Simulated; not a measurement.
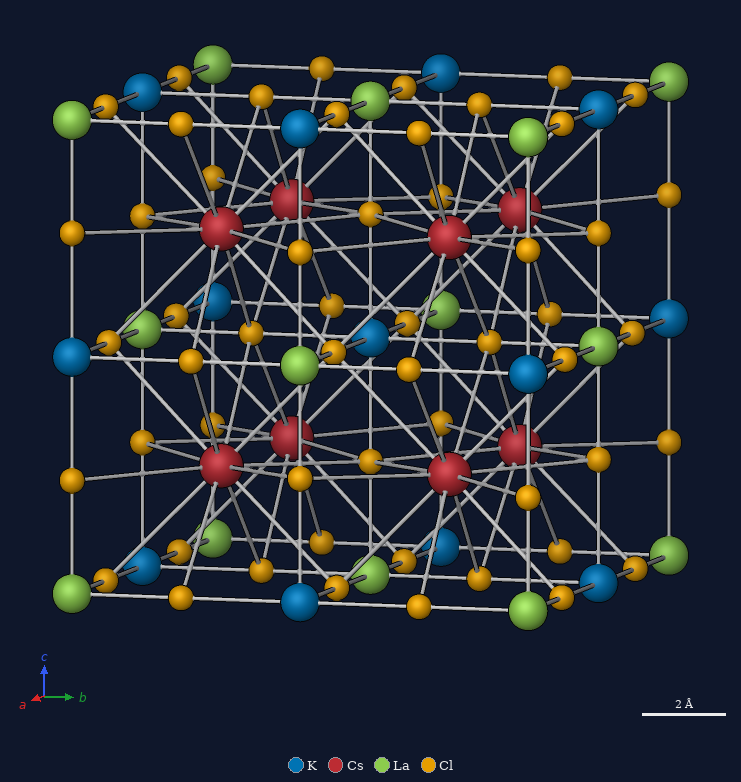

*The input geometry (ball-and-stick view of the cell 4 times as large as that of the calculation, set on its symmetry axes, seen slightly off an axis). An atom can appear more than once, as a periodic image.*

# Run report: Cs₂KLaCl₆, single-point calculation

The run: single-point calculation of Cs₂KLaCl₆ (Fm-3m, 10 atoms in the cell). Method and program: DFT r2SCAN, scalar-relativistic, plane waves, PAW, no spin polarisation.

The structure derives from a Materials Project entry.

Input
```yaml
crystal:
  lattice:
    - [0.0, 5.811732, 5.811732]
    - [5.811732, 0.0, 5.811732]
    - [5.811732, 5.811732, 0.0]
  atoms:
    - { symbol: K, position: [0.5, 0.5, 0.5] }
    - { symbol: Cs, position: [0.75, 0.75, 0.75] }
    - { symbol: Cs, position: [0.25, 0.25, 0.25] }
    - { symbol: La, position: [0.0, 0.0, 0.0] }
    - { symbol: Cl, position: [0.761051, 0.238949, 0.238949] }
    - { symbol: Cl, position: [0.238949, 0.238949, 0.761051] }
    - { symbol: Cl, position: [0.238949, 0.761051, 0.761051] }
    - { symbol: Cl, position: [0.238949, 0.761051, 0.238949] }
    - { symbol: Cl, position: [0.761051, 0.238949, 0.761051] }
    - { symbol: Cl, position: [0.761051, 0.761051, 0.238949] }
basis:
  ecutwfc: 500
  fft_grid_basis: typed
kpoints:
  mp_grid: { grid: [4, 4, 4] }
hamiltonian:
  xc: r2scan
  pseudopotentials: { kind: paw }
scf:
  occupations: { method: gaussian, width: 0.05 }
output:
  forces: true
  stress: true
  eigenvalues: true
  bader: true
  write_density: true
  volumetric_format: npy
```

Launched with:
```bash
dft run input.yaml --threads 2 --pin off --max-ram 4096MiB --backend cpu --events-out ev --progress --plain --runs-dir out
```

Log
```
Engine: dft, aarch64-unknown-linux-gnu
Pseudopotentials: kind: paw
Pseudopotential: K, paw, valence charge 9, recommended cutoff 500 eV (meta_gga), K.paw
Pseudopotential: Cs, paw, valence charge 9, recommended cutoff 500 eV (meta_gga), Cs.paw
Pseudopotential: La, paw, valence charge 11, recommended cutoff 500 eV (meta_gga), La.paw
Pseudopotential: Cl, paw, valence charge 7, recommended cutoff 500 eV (meta_gga), Cl.paw
Functional definition: r2SCAN
  parameter k0 = 0.174
  parameter k1 = 0.065
  parameter a1 = 4.9479
  exchange = r2scan_x(k0 = k0, k1 = k1, a1 = a1)
  correlation = r2scan_c
Crystal: 10 atoms, lattice volume = 392.597 Å³
Basis set: ecut = 500 eV, 9841 PW (Γ), exchange–correlation on 240×240×240 points (64 copies of the dense FFT grid, shifted against one another)
Bands: 50, of which v1, the nominal top of the filled ones, is band 40 counted from 1 (39 counted from 0)
Symmetry: 48 space group operations
Space group: Fm-3m (ITA 225), of the structure as read, at distance tolerance 7.3e-5 Å
k-points: 8 of 64
Non-local potential: K, projectors of the file, l = 0: 3, l = 1: 2, l = 2: 2
Non-local potential: Cs, projectors of the file, l = 0: 3, l = 1: 2, l = 2: 2, l = 3: 2
Non-local potential: La, projectors of the file, l = 0: 3, l = 1: 2, l = 2: 2, l = 3: 3
Non-local potential: Cl, projectors of the file, l = 0: 2, l = 1: 2, l = 2: 2
PAW form: soft (Blöchl's): semilocal exchange-correlation on the pseudo side does not see the compensation charge
PAW frozen core: K, regenerated for the run's functional (the file was generated under x = pbe(κ = 0.804, μ = 0.2195149727645171), c = pbe(β = 0.06672455060314922))
PAW frozen core: Cs, regenerated for the run's functional (the file was generated under x = pbe(κ = 0.804, μ = 0.2195149727645171), c = pbe(β = 0.06672455060314922))
PAW frozen core: La, regenerated for the run's functional (the file was generated under x = pbe(κ = 0.804, μ = 0.2195149727645171), c = pbe(β = 0.06672455060314922))
PAW frozen core: Cl, regenerated for the run's functional (the file was generated under x = pbe(κ = 0.804, μ = 0.2195149727645171), c = pbe(β = 0.06672455060314922))
PAW one-centre angular grid: K, 302 points (default); XC on 160 Gauss nodes
PAW one-centre angular grid: Cs, 302 points (default); XC on 160 Gauss nodes
PAW one-centre angular grid: La, 974 points (default); XC on 160 Gauss nodes
PAW one-centre angular grid: Cl, 302 points (default); XC on 160 Gauss nodes
Initial density: superposition of atomic densities (neutral atoms: chi_scale 0, normalization atom), corrected by the library's trained network
Initial wavefunctions: pseudopotential atomic-orbital guess
Functional: x = r2scan, c = r2scan; τ floored in thin density (d = 2e-4 eV/Å³)
SCF iter   1: F=—  HF=-25704.771677 eV  |F-HF|=—  |Δ(HF+E_count)|=         —  Δρ=4.29e-3  dr2=9.95e-2  dr2_τ=1.50e-2  ethr=1.77e-3  ⟨swp⟩=9.4  Hψ=1823  notcnv=0
preconditioner: auto → Resta (q_TF=auto, 2.093 Å⁻¹)  ε∞=2.8  [insulator: Δε(μ)=5.713 eV  Ē_g=11.753 eV  σ=0.050 eV  W_gap=1.00  n_scr=58 (ndim 8)  ℏωp=15.9 eV  f_vac=0.093  D(μ)=0.00/eV (n_scr^D=0)  ε∞_Penn≈2.8]
SCF iter   2: F=—  HF=-25704.849690 eV  |F-HF|=—  |Δ(HF+E_count)|=   7.80e-2  Δρ=1.99e-3  dr2=1.46e-2  dr2_τ=7.57e-4  ethr=1.24e-4  ⟨swp⟩=3.0  Hψ=900  notcnv=0  defer=22
SCF iter   3: F=—  HF=-25704.846841 eV  |F-HF|=—  |Δ(HF+E_count)|=   2.85e-3  Δρ=4.16e-4  dr2=4.05e-4  dr2_τ=5.25e-5  ethr=1.82e-5  ⟨swp⟩=2.6  Hψ=788  notcnv=0  defer=22
SCF iter   4: F=—  HF=-25704.846935 eV  |F-HF|=—  |Δ(HF+E_count)|=   9.34e-5  Δρ=7.61e-5  dr2=2.09e-5  dr2_τ=2.31e-6  ethr=5.06e-7  ⟨swp⟩=2.0  Hψ=754  notcnv=0  defer=22
SCF iter   5: F=—  HF=-25704.846534 eV  |F-HF|=—  |Δ(HF+E_count)|=   4.01e-4  Δρ=1.21e-5  dr2=8.24e-7  dr2_τ=5.74e-8  ethr=2.61e-8  ⟨swp⟩=3.0  Hψ=720  notcnv=0  defer=22
SCF iter   6: F=—  HF=-25704.846534 eV  |F-HF|=—  |Δ(HF+E_count)|=   2.41e-7  Δρ=4.12e-6  dr2=1.21e-7  dr2_τ=1.52e-8  ethr=1.25e-10  ⟨swp⟩=12.8  Hψ=2101  notcnv=0
SCF iter   7: F=-25704.846534 eV  HF=-25704.846534 eV  |F-HF|=2.04e-10  |Δ(HF+E_count)|=   1.48e-8  Δρ=1.06e-6  dr2=1.01e-8  dr2_τ=3.27e-10  ethr=1.25e-10  ⟨swp⟩=4.1  Hψ=1418  notcnv=0
SCF 1 converged in 7 iterations: F = -25704.846534 eV  dr2 = 1.01e-8
  greatest PAW one-centre occupation: 0.989 electrons in one spin orbital (limit 2), on the K atom at site 0 (counted from 0), in its partial waves of l = 0
```

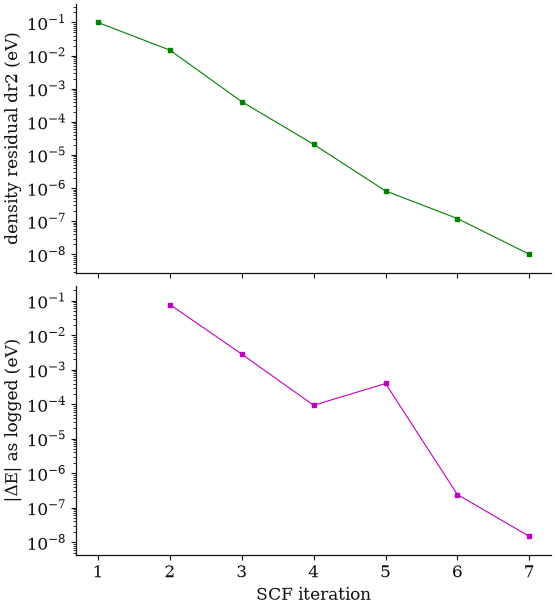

*Convergence of the self-consistent field: density residual dr2 and size of the energy change against the SCF iteration.*

The residual falls at every step.

```
SCF converged after 7 iterations
Free energy (F): -25704.846534 eV
Harris-Foulkes:  -25704.846534 eV  (|F-HF|=2.04e-10)
Internal energy: -25704.846534 eV  (E = F + TS)
E sigma→0 (E₀):  -25704.846534 eV
Fermi energy:    3.166087 eV
--- Per-component energies (eV) ---
  E_band       = -565.192781
  E_kinetic    = 1693.718434
  E_local      = -3657.404314  (includes V_loc(G=0)·N_el)
  E_nonlocal   = 335.415443
  E_hartree    = 1260.350358
  E_xc         = -1217.529146
  E_vxc        = -1434.561229  (∫ρ·V_xc dr)
  E_paw        = -20411.966635  (= ΣΔE_a)
  E_vpaw       = -100.364482  (= ΣTr[D̂ρ^β])
  E_aug_tail   = 0.000219  (compensation charges beyond the density's cutoff)
  E_vtau       = 77.298796  (kinetic-family band-sum trace: ∫τ·v_τ [+ j·A + Jᵃ·Aᵃ] dr)
  E_ewald      = -3706.584537
  E_core_change = -0.846355  (= ΣΔE_core)
  E_smearing   = -0.000000  (= −TS)
  E_closure    = 0.000000  (closes the sum)
  Σ components = -25704.846534   (vs F -25704.846534, Δ=0.00e0)
--- Forces (eV/Å), atoms counted from 1 ---
  atom   1  K      0.00000000    -0.00000000    -0.00000000
  atom   2  Cs    -0.00000000     0.00000000     0.00000000
  atom   3  Cs    -0.00000000    -0.00000000     0.00000000
  atom   4  La    -0.00000000     0.00000000    -0.00000000
  atom   5  Cl     0.04848838    -0.00000000     0.00000000
  atom   6  Cl     0.00000000    -0.00000000     0.04848838
  atom   7  Cl    -0.04848838     0.00000000    -0.00000000
  atom   8  Cl     0.00000000     0.04848838     0.00000000
  atom   9  Cl    -0.00000000    -0.04848838     0.00000000
  atom  10  Cl     0.00000000    -0.00000000    -0.04848838
  max |Σ_I F_I| component: 1.68e-17 eV/Å
--- Stress (GPa, compression-positive) ---
       -0.502802      -0.000000      -0.000000
        0.000000      -0.502802      -0.000000
        0.000000      -0.000000      -0.502802
  P = ⅓ Tr σ = -0.5028 GPa (-5.028 kbar)
--- Band table (eV; the first three rows and the last of 8) ---
  k-point 0: bands = ["-30.3934", "-27.5541", "-19.4369", "-19.4339", "-14.2614", "-14.2614", "-14.2614", "-12.5127", "-12.4098", "-12.4098", "-11.8444", "-11.8444", "-11.8444", "-10.2324", "-10.2324", "-10.2324", "-5.8947", "-5.8947", "-5.8947", "-5.8565", "-5.8565", "-5.8565", "-1.1656", "-0.9102", "-0.9102", "-0.6662", "-0.6662", "-0.6662", "-0.2854", "-0.2854", "-0.2854", "0.0545", "0.0545", "0.0545", "0.2406", "0.2406", "0.2406", "0.4577", "0.4577", "0.4577", "5.8739", "5.9770", "5.9770", "5.9770", "6.0666", "6.0666", "6.0666", "6.1396", "6.3839", "6.3839"]
  k-point 1: bands = ["-30.3934", "-27.5541", "-19.4364", "-19.4343", "-14.2623", "-14.2589", "-14.2589", "-12.5209", "-12.4455", "-12.4455", "-11.8269", "-11.7986", "-11.7986", "-10.2477", "-10.2462", "-10.2462", "-5.8854", "-5.8854", "-5.8746", "-5.8585", "-5.8585", "-5.8486", "-1.0378", "-0.9008", "-0.9008", "-0.6688", "-0.6135", "-0.6135", "-0.3740", "-0.2299", "-0.2299", "-0.0236", "-0.0236", "0.0353", "0.0985", "0.1850", "0.1850", "0.3835", "0.3835", "0.4066", "5.8785", "5.9671", "5.9671", "5.9821", "6.0429", "6.0655", "6.0655", "6.4780", "6.5152", "6.5152"]
  k-point 2: bands = ["-30.3935", "-27.5541", "-19.4353", "-19.4353", "-14.2632", "-14.2564", "-14.2564", "-12.5288", "-12.4771", "-12.4771", "-11.8094", "-11.7565", "-11.7565", "-10.2633", "-10.2605", "-10.2605", "-5.8692", "-5.8692", "-5.8674", "-5.8674", "-5.8483", "-5.8467", "-0.8922", "-0.8922", "-0.8814", "-0.5821", "-0.5303", "-0.5303", "-0.4854", "-0.2595", "-0.2169", "-0.2169", "-0.0741", "-0.0741", "0.1430", "0.1430", "0.1658", "0.2828", "0.2828", "0.3321", "5.8825", "5.9607", "5.9607", "5.9871", "6.0313", "6.0656", "6.0656", "6.5991", "6.6382", "6.6382"]
  k-point 7: bands = ["-30.3934", "-27.5541", "-19.4352", "-19.4352", "-14.2622", "-14.2622", "-14.2590", "-12.5063", "-12.4454", "-12.4336", "-11.8453", "-11.8453", "-11.7740", "-10.2614", "-10.2324", "-10.2324", "-5.8658", "-5.8632", "-5.8611", "-5.8611", "-5.8447", "-5.8434", "-1.1430", "-0.9012", "-0.8491", "-0.6619", "-0.6619", "-0.4286", "-0.2283", "-0.1909", "-0.1909", "-0.0855", "-0.0855", "-0.0091", "0.0247", "0.1004", "0.1004", "0.1052", "0.3296", "0.3296", "5.8871", "5.9680", "5.9732", "5.9732", "6.0585", "6.0585", "6.0599", "6.6645", "6.6645", "6.8232"]
--- Bader charges: 10 sites ---
  site symbol  charge [e]  shift [e]
     0      K      0.8562     0.0000
     1     Cs      0.9178     0.0000
     2     Cs      0.9178     0.0000
     3     La      2.1096     0.0000
     4     Cl     -0.8002     0.0000
     5     Cl     -0.8002     0.0000
     6     Cl     -0.8002     0.0000
     7     Cl     -0.8002     0.0000
     8     Cl     -0.8002     0.0000
     9     Cl     -0.8002     0.0000
  estimated error of the sums over rays = 3.7e-4 e
```

Summary

- outcome: converged
- space group (tolerance 0.01 Å): Fm-3m (225)
- electrons treated: 80
- free energy: −25704.8465 eV
- Fermi energy: 3.166 eV
- gap on the k-point mesh: 5.42 eV
- pressure: −0.50 GPa
- largest force (length of the vector): 0.048 eV/Å
- hardware: 2 threads of Arm Neoverse N1, 98 GiB of memory available, shared host
- wall time: 64 s (CPU time 2.1 min)
- peak memory: 1.7 GiB
